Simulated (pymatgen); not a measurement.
# Two forms of Al₂FeS₄ told apart by their powder lines

Al₂FeS₄ is shown here in two structures: trigonal R3̄m with a = 3.559 Å and c = 35.822 Å, and trigonal R3m with a = 3.596 Å and c = 37.001 Å; both cells were computed by DFT. Both are simulations from the crystal structure: Co Kα radiation (1.7903 Å), from 10° to 75°, kinematic theory, the atoms at rest. Lines under 2 % of the strongest are left out.

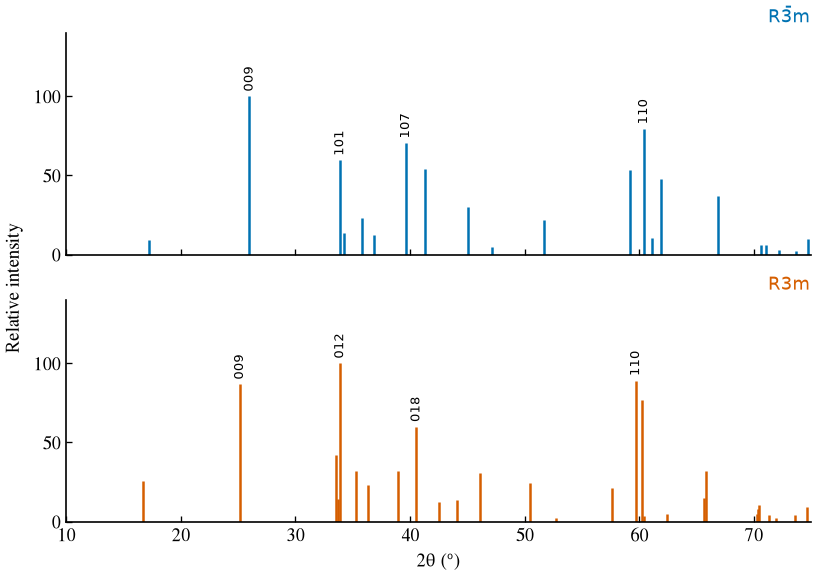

A line at 25.99° (100 %) points to R3̄m: R3m has none within 0.6° of it. A line at 25.15° (87 %) points to R3m: R3̄m has none within 0.6° of it. The R3̄m form takes 18.7 Å³ an atom, the R3m form 19.7 Å³. The simulation doesn't tell which of the two is stable.

Wall times of the underlying runs (pymatgen, X-ray powder pattern, Al2FeS4): 2 runs, 1.4 s each, on 1 thread of Arm Neoverse V1, shared host.
